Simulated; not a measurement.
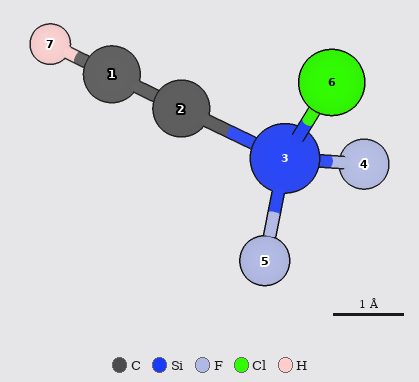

The input geometry (ball-and-stick view, seen at a tilt; atoms are numbered from 1 in the order of the input). Bond lengths as drawn: Cl–Si 2.01 Å, C–C 1.20 Å, C–H 1.07 Å, C–Si 1.80 Å and F–Si 1.57 Å.

## Molecular dynamics of C2HClF2Si

System: C2HClF2Si, SMILES C#C[Si](F)(F)Cl.
Method: RKS BLYP/def2-SVP.

The geometry comes from this level: PBE0-D4/def2-TZVP. Figures and captions count atoms from 1; the log counts them from 0 in places.

Input file
```yaml
crystal:
  periodic: [false, false, false]
  atoms:
    - {symbol: C, position_ang: [0.493997, -1.811541, 0.694795]}
    - {symbol: C, position_ang: [0.205687, -0.737459, 0.233485]}
    - {symbol: Si, position_ang: [-0.226634, 0.873191, -0.432414]}
    - {symbol: F, position_ang: [-1.481308, 0.747352, -1.374354]}
    - {symbol: F, position_ang: [0.960451, 1.432868, -1.301255]}
    - {symbol: Cl, position_ang: [-0.640529, 2.191263, 1.032189]}
    - {symbol: H, position_ang: [0.749538, -2.763774, 1.101753]}
basis:
  gaussian: {orbitals: def2-SVP}
hamiltonian: {xc: {name: BLYP}}
md: {timestep: 1 fs, n_steps: 20, ensemble: nvt_nose_hoover, temperature: 1000, initial_velocities: maxwell_boltzmann, seed: 843}
```

Hardware: 4 threads of Arm Neoverse V2, 23 GiB of memory available, shared host.

Command:
```bash
dft run in.yaml --threads 4 --pin off --events-out ev --progress --plain --max-ram 10444MiB
```

The program's output
```
Functional definition: BLYP
  name "BLYP"
  cite "Becke, Phys. Rev. A 38, 3098 (1988) doi:10.1103/PhysRevA.38.3098"
  cite "Lee, Yang & Parr, Phys. Rev. B 37, 785 (1988) doi:10.1103/PhysRevB.37.785"
  parameter beta = 0.0042
  parameter a = 0.04918
  parameter b = 0.132
  parameter c = 0.2533
  parameter d = 0.349
  exchange = b88_x(beta = beta)
  correlation = lyp_c(a = a, b = b, c = c, d = d)
1061 factors; their error is unknown
mean field evaluation 1: about -27905.4171 eV, gradient 6.1e1 eV
mean field evaluation 2: about -27893.1423 eV, gradient 1.0e2 eV
mean field evaluation 4: about -27913.2102 eV, gradient 1.2e1 eV
mean field evaluation 8: about -27913.4913 eV, gradient 1.1e-1 eV
mean field -27913.49136091 eV, -1025.8018870693 hartree, gradient 6.6e-5 eV, S^2 0.000000; 0 other end points of the search recorded, 0 dependent functions left out
the calculation of the forces begins
reference -27913.49165391 eV, -1025.8018978371 hartree; 31, 31 occupied and 66, 66 virtual orbitals, 1061 factors
md step     0: t =     0.00 fs  T =  1000.0 K  F+E_penalty+E_count = -27913.49136091 eV  E_kin = 0.646300 eV  conserved = -27912.84506091 eV  (26 SCF iters)
these checks for a lower state are left out or cut short: starts, cluster_reference, orbital_swaps, neighbouring_geometries, increment
1061 factors; their error is unknown
mean field evaluation 16: about -27913.4570 eV, gradient 2.9e0 eV
mean field -27913.40141046 eV, -1025.7985814512 hartree, gradient 2.1e-5 eV, S^2 0.000000; 0 other end points of the search recorded, 0 dependent functions left out
[... from here on the field's lines of each further geometry are left out, up to the last ...]
md step     1: t =     1.00 fs  T =   867.5 K  F+E_penalty+E_count = -27913.40141046 eV  E_kin = 0.560640 eV  conserved = -27912.84077220 eV  (28 SCF iters)
md step     2: t =     2.00 fs  T =   744.3 K  F+E_penalty+E_count = -27913.31748889 eV  E_kin = 0.481038 eV  conserved = -27912.83646753 eV  (28 SCF iters)
md step     3: t =     3.00 fs  T =   717.1 K  F+E_penalty+E_count = -27913.30114665 eV  E_kin = 0.463443 eV  conserved = -27912.83775755 eV  (28 SCF iters)
md step     4: t =     4.00 fs  T =   765.3 K  F+E_penalty+E_count = -27913.33588376 eV  E_kin = 0.494597 eV  conserved = -27912.84140423 eV  (29 SCF iters)
md step     5: t =     5.00 fs  T =   811.4 K  F+E_penalty+E_count = -27913.36746881 eV  E_kin = 0.524438 eV  conserved = -27912.84324084 eV  (28 SCF iters)
md step     6: t =     6.00 fs  T =   808.2 K  F+E_penalty+E_count = -27913.36526744 eV  E_kin = 0.522334 eV  conserved = -27912.84325830 eV  (29 SCF iters)
md step     7: t =     7.00 fs  T =   751.5 K  F+E_penalty+E_count = -27913.32751501 eV  E_kin = 0.485715 eV  conserved = -27912.84225426 eV  (28 SCF iters)
md step     8: t =     8.00 fs  T =   663.1 K  F+E_penalty+E_count = -27913.26883497 eV  E_kin = 0.428537 eV  conserved = -27912.84089424 eV  (29 SCF iters)
md step     9: t =     9.00 fs  T =   573.5 K  F+E_penalty+E_count = -27913.20960155 eV  E_kin = 0.370673 eV  conserved = -27912.83967515 eV  (29 SCF iters)
md step    10: t =    10.00 fs  T =   512.9 K  F+E_penalty+E_count = -27913.16915450 eV  E_kin = 0.331492 eV  conserved = -27912.83857005 eV  (30 SCF iters)
md step    11: t =    11.00 fs  T =   508.7 K  F+E_penalty+E_count = -27913.16548418 eV  E_kin = 0.328760 eV  conserved = -27912.83781708 eV  (30 SCF iters)
md step    12: t =    12.00 fs  T =   574.7 K  F+E_penalty+E_count = -27913.20908835 eV  E_kin = 0.371429 eV  conserved = -27912.83898246 eV  (31 SCF iters)
md step    13: t =    13.00 fs  T =   680.0 K  F+E_penalty+E_count = -27913.28038147 eV  E_kin = 0.439510 eV  conserved = -27912.84249530 eV  (29 SCF iters)
md step    14: t =    14.00 fs  T =   747.7 K  F+E_penalty+E_count = -27913.32653081 eV  E_kin = 0.483269 eV  conserved = -27912.84525861 eV  (30 SCF iters)
md step    15: t =    15.00 fs  T =   719.3 K  F+E_penalty+E_count = -27913.30679579 eV  E_kin = 0.464874 eV  conserved = -27912.84432653 eV  (30 SCF iters)
md step    16: t =    16.00 fs  T =   615.7 K  F+E_penalty+E_count = -27913.23558590 eV  E_kin = 0.397903 eV  conserved = -27912.84048407 eV  (29 SCF iters)
md step    17: t =    17.00 fs  T =   519.8 K  F+E_penalty+E_count = -27913.17025819 eV  E_kin = 0.335924 eV  conserved = -27912.83750041 eV  (28 SCF iters)
md step    18: t =    18.00 fs  T =   495.0 K  F+E_penalty+E_count = -27913.15471117 eV  E_kin = 0.319934 eV  conserved = -27912.83830237 eV  (31 SCF iters)
md step    19: t =    19.00 fs  T =   527.5 K  F+E_penalty+E_count = -27913.17806573 eV  E_kin = 0.340899 eV  conserved = -27912.84108732 eV  (31 SCF iters)
the calculation of the forces begins
reference -27913.20132680 eV, -1025.7912285125 hartree; 31, 31 occupied and 66, 66 virtual orbitals, 1061 factors
1061 factors; their error is unknown
mean field evaluation 192: about -27913.2010 eV, gradient 1.3e-3 eV
mean field -27913.20103519 eV, -1025.7912177959 hartree, gradient 1.2e-5 eV, S^2 0.000000; 1 other end points of the search recorded, 0 dependent functions left out
the calculation of the forces begins
reference -27913.20132680 eV, -1025.7912285125 hartree; 31, 31 occupied and 66, 66 virtual orbitals, 1061 factors
md step    20: t =    20.00 fs  T =   562.5 K  F+E_penalty+E_count = -27913.20103519 eV  E_kin = 0.363550 eV  conserved = -27912.84186129 eV  (29 SCF iters)
```

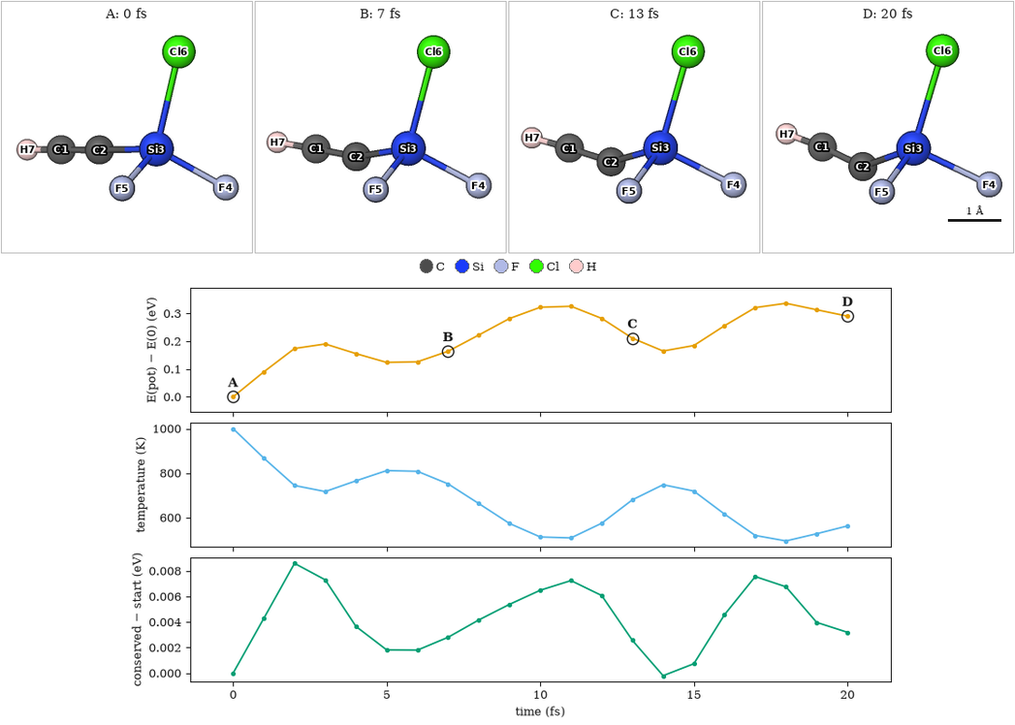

Frames of the molecular dynamics (ball-and-stick, seen at a tilt) above the curves, on which the letters mark them. The trajectory kept here has 21 frames over 20 fs. The temperature starts at 1000 K, ranges from 495 to 1000 K and averages 588 K over the second half. The potential energy ends 0.290 eV above its first value. The conserved quantity stays within 0.0088 eV. After an unweighted best fit of the last frame on the first, the root-mean-square displacement is 0.18 Å, and C2 has moved furthest (0.38 Å).

```
Total energy: -27913.20132680 eV, -1025.7912285125 hartree
Atom 0 at     0.496294    -1.774800     0.783053 Å, force     0.360313    -1.121121     0.657654 eV/Å
Atom 1 at     0.169387    -0.928780    -0.011110 Å, force    -0.397699     3.158228    -0.767867 eV/Å
Atom 2 at    -0.157298     0.852817    -0.383260 Å, force    -1.152782    -0.693106    -2.140966 eV/Å
Atom 3 at    -1.524515     0.784077    -1.318362 Å, force     0.710484     0.118897     0.343045 eV/Å
Atom 4 at     1.016683     1.451176    -1.364190 Å, force    -0.288820    -0.184260     0.692718 eV/Å
Atom 5 at    -0.692110     2.224347     1.040997 Å, force     0.414749    -0.132376     0.376017 eV/Å
Atom 6 at     0.791399    -2.554923     1.416188 Å, force     0.353754    -1.146263     0.839399 eV/Å
Dipole moment:     0.209915    -0.323875     0.491647 e Å
```

Trajectory as extended XYZ (Å, eV, eV/Å), 14 of the 21 frames kept, from step=0 to step=20
```
7
Properties=species:S:1:pos:R:3:forces:R:3 step=0 time_fs=0.0 energy=-27913.49136 temperature=1000.0
C     0.4940   -1.8115    0.6948    0.4250  -1.5841   0.6715
C     0.2057   -0.7375    0.2335   -0.4307   1.6051  -0.6790
Si   -0.2266    0.8732   -0.4324    0.1465  -0.6571   1.2632
F    -1.4813    0.7474   -1.3744   -1.5240  -0.1613  -1.1421
F     0.9605    1.4329   -1.3013    1.4462   0.6726  -1.0532
Cl   -0.6405    2.1913    1.0322   -0.2009   0.6387   0.7205
H     0.7495   -2.7638    1.1018    0.1380  -0.5138   0.2191
7
Properties=species:S:1:pos:R:3:forces:R:3 step=2 time_fs=2.0 energy=-27913.31749 temperature=744.3
C     0.4873   -1.7879    0.6950    0.7683  -2.7221   1.2524
C     0.1998   -0.7568    0.2037   -1.1172   4.1827  -1.8099
Si   -0.2218    0.8637   -0.4243    0.5726  -0.3344   1.1044
F    -1.4718    0.7518   -1.3585   -1.9050  -0.1893  -1.4134
F     0.9613    1.4329   -1.3064    1.2493   0.5596  -0.8367
Cl   -0.6458    2.1926    1.0295   -0.1421   0.5723   0.7475
H     0.7532   -2.6842    1.1217    0.5740  -2.0689   0.9557
7
Properties=species:S:1:pos:R:3:forces:R:3 step=3 time_fs=3.0 energy=-27913.30115 temperature=717.1
C     0.4849   -1.7792    0.6965    1.0261  -3.5303   1.7013
C     0.1956   -0.7618    0.1869   -1.1828   4.4100  -1.9578
Si   -0.2191    0.8588   -0.4196    0.7166  -0.0461   0.8947
F    -1.4685    0.7539   -1.3517   -2.0189  -0.1879  -1.4924
F     0.9628    1.4334   -1.3097    1.1099   0.4870  -0.6986
Cl   -0.6484    2.1935    1.0284   -0.1124   0.5399   0.7573
H     0.7625   -2.6718    1.1441    0.4614  -1.6726   0.7955
7
Properties=species:S:1:pos:R:3:forces:R:3 step=5 time_fs=5.0 energy=-27913.36747 temperature=811.4
C     0.4826   -1.7705    0.7038    1.2177  -3.7894   1.9830
C     0.1846   -0.7618    0.1487   -0.5197   2.0871  -0.8837
Si   -0.2130    0.8490   -0.4094    0.7897   0.8371   0.2310
F    -1.4649    0.7578   -1.3402   -2.0690  -0.1551  -1.5212
F     0.9672    1.4351   -1.3172    0.7907   0.3290  -0.3932
Cl   -0.6539    2.1958    1.0269   -0.0532   0.4780   0.7684
H     0.7916   -2.6859    1.2074   -0.1563   0.2133  -0.1843
7
Properties=species:S:1:pos:R:3:forces:R:3 step=6 time_fs=6.0 energy=-27913.36527 temperature=808.2
C     0.4829   -1.7709    0.7099    0.9647  -2.7612   1.4756
C     0.1782   -0.7587    0.1282    0.1037  -0.0347   0.2031
Si   -0.2095    0.8444   -0.4042    0.7153   1.4005  -0.1873
F    -1.4647    0.7597   -1.3357   -2.0059  -0.1275  -1.4720
F     0.9701    1.4362   -1.3213    0.6264   0.2495  -0.2371
Cl   -0.6566    2.1971    1.0265   -0.0235   0.4478   0.7693
H     0.8055   -2.6944    1.2388   -0.3807   0.8255  -0.5515
7
Properties=species:S:1:pos:R:3:forces:R:3 step=8 time_fs=8.0 energy=-27913.26883 temperature=663.1
C     0.4855   -1.7770    0.7249    0.0706   0.2772  -0.2783
C     0.1663   -0.7542    0.0887    1.3362  -4.1143   2.4420
Si   -0.2019    0.8369   -0.3940    0.4171   2.4952  -1.0439
F    -1.4673    0.7631   -1.3287   -1.7296  -0.0650  -1.2663
F     0.9767    1.4387   -1.3298    0.3188   0.0994   0.0597
Cl   -0.6622    2.2002    1.0263    0.0360   0.3861   0.7616
H     0.8213   -2.6855    1.2843   -0.4491   0.9212  -0.6749
7
Properties=species:S:1:pos:R:3:forces:R:3 step=9 time_fs=9.0 energy=-27913.20960 temperature=573.5
C     0.4871   -1.7804    0.7325   -0.3987   1.7032  -1.1951
C     0.1617   -0.7562    0.0714    1.7495  -5.4156   3.2303
Si   -0.1978    0.8344   -0.3894    0.2419   2.8605  -1.4159
F    -1.4700    0.7648   -1.3263   -1.5328  -0.0362  -1.1221
F     0.9803    1.4401   -1.3340    0.1832   0.0309   0.1944
Cl   -0.6649    2.2018    1.0265    0.0661   0.3536   0.7532
H     0.8226   -2.6672    1.2971   -0.3092   0.5037  -0.4448
7
Properties=species:S:1:pos:R:3:forces:R:3 step=11 time_fs=11.0 energy=-27913.16548 temperature=508.7
C     0.4890   -1.7822    0.7441   -1.0064   3.3127  -2.3837
C     0.1570   -0.7737    0.0450    1.9432  -5.7903   3.6917
Si   -0.1895    0.8323   -0.3817   -0.0603   2.8975  -1.9457
F    -1.4775    0.7682   -1.3230   -1.0678   0.0078  -0.7865
F     0.9877    1.4428   -1.3422   -0.0415  -0.0888   0.4267
Cl   -0.6703    2.2055    1.0275    0.1272   0.2834   0.7276
H     0.8184   -2.6217    1.3135    0.1057  -0.6223   0.2700
7
Properties=species:S:1:pos:R:3:forces:R:3 step=12 time_fs=12.0 energy=-27913.20909 temperature=574.7
C     0.4888   -1.7793    0.7473   -0.9317   2.9792  -2.2467
C     0.1570   -0.7895    0.0363    1.7019  -4.8155   3.2907
Si   -0.1854    0.8328   -0.3788   -0.1752   2.5556  -2.1021
F    -1.4822    0.7698   -1.3219   -0.8179   0.0231  -0.6094
F     0.9914    1.4442   -1.3459   -0.1292  -0.1377   0.5215
Cl   -0.6730    2.2074    1.0283    0.1581   0.2460   0.7102
H     0.8168   -2.6053    1.3238    0.1939  -0.8505   0.4358
7
Properties=species:S:1:pos:R:3:forces:R:3 step=14 time_fs=14.0 energy=-27913.32653 temperature=747.7
C     0.4865   -1.7674    0.7488    0.1688  -0.2857  -0.0213
C     0.1606   -0.8314    0.0260    0.6179  -0.9638   1.2245
Si   -0.1773    0.8362   -0.3752   -0.3694   1.4443  -2.2626
F    -1.4926    0.7732   -1.3208   -0.3250   0.0459  -0.2697
F     0.9986    1.4466   -1.3526   -0.2548  -0.2083   0.6633
Cl   -0.6782    2.2115    1.0304    0.2208   0.1661   0.6639
H     0.8185   -2.5951    1.3560   -0.0582  -0.1985   0.0018
7
Properties=species:S:1:pos:R:3:forces:R:3 step=15 time_fs=15.0 energy=-27913.30680 temperature=719.3
C     0.4853   -1.7610    0.7489    0.9363  -2.4738   1.6263
C     0.1635   -0.8544    0.0228   -0.0956   1.4164  -0.2355
Si   -0.1734    0.8387   -0.3746   -0.4721   0.8501  -2.2960
F    -1.4981    0.7749   -1.3204   -0.0962   0.0560  -0.1179
F     1.0020    1.4476   -1.3555   -0.2936  -0.2285   0.7090
Cl   -0.6807    2.2136    1.0318    0.2526   0.1229   0.6333
H     0.8194   -2.5951    1.3736   -0.2315   0.2567  -0.3191
7
Properties=species:S:1:pos:R:3:forces:R:3 step=17 time_fs=17.0 energy=-27913.17026 temperature=519.8
C     0.4857   -1.7555    0.7543    1.8690  -5.1043   3.8320
C     0.1684   -0.8953    0.0148   -1.1576   4.8822  -2.5252
Si   -0.1662    0.8445   -0.3757   -0.7200  -0.0887  -2.3045
F    -1.5092    0.7784   -1.3198    0.3010   0.0787   0.1304
F     1.0084    1.4494   -1.3601   -0.3277  -0.2379   0.7492
Cl   -0.6855    2.2179    1.0350    0.3171   0.0289   0.5521
H     0.8137   -2.5853    1.3980   -0.2816   0.4411  -0.4340
7
Properties=species:S:1:pos:R:3:forces:R:3 step=18 time_fs=18.0 energy=-27913.15471 temperature=495.0
C     0.4880   -1.7586    0.7613    1.7038  -4.6794   3.5818
C     0.1696   -0.9104    0.0081   -1.2091   5.1669  -2.6450
Si   -0.1629    0.8474   -0.3774   -0.8625  -0.3867  -2.2777
F    -1.5146    0.7803   -1.3195    0.4635   0.0918   0.2230
F     1.0113    1.4501   -1.3618   -0.3255  -0.2280   0.7449
Cl   -0.6878    2.2200    1.0369    0.3496  -0.0221   0.5006
H     0.8066   -2.5738    1.4037   -0.1198   0.0575  -0.1275
7
Properties=species:S:1:pos:R:3:forces:R:3 step=20 time_fs=20.0 energy=-27913.20103 temperature=562.5
C     0.4963   -1.7748    0.7831    0.3603  -1.1211   0.6577
C     0.1694   -0.9288   -0.0111   -0.3977   3.1582  -0.7679
Si   -0.1573    0.8528   -0.3833   -1.1528  -0.6931  -2.1410
F    -1.5245    0.7841   -1.3184    0.7105   0.1189   0.3430
F     1.0167    1.4512   -1.3642   -0.2888  -0.1843   0.6927
Cl   -0.6921    2.2243    1.0410    0.4147  -0.1324   0.3760
H     0.7914   -2.5549    1.4162    0.3538  -1.1463   0.8394
```

Key numbers

- outcome: finished
- mean temperature over the second half: 588 K
- trajectory: 20 steps, 20 fs
- ensemble: nvt_nose_hoover
- temperature in the input: 1000 K
- time step: 1 fs
- potential energy (last step): −27913.2013 eV
- SCF solution under orbital rotations (last step): stable
- largest force (length of the vector) (last step): 3.274 eV/Å
- dipole moment (last step): 3.00 D
- wall time: 16 s (CPU time 58 s)
- peak memory: 0.13 GiB

Remarks

So short a trajectory is not equilibrated. The temperature stays far from the 1000 K of the thermostat over the second half: the run isn't equilibrated.
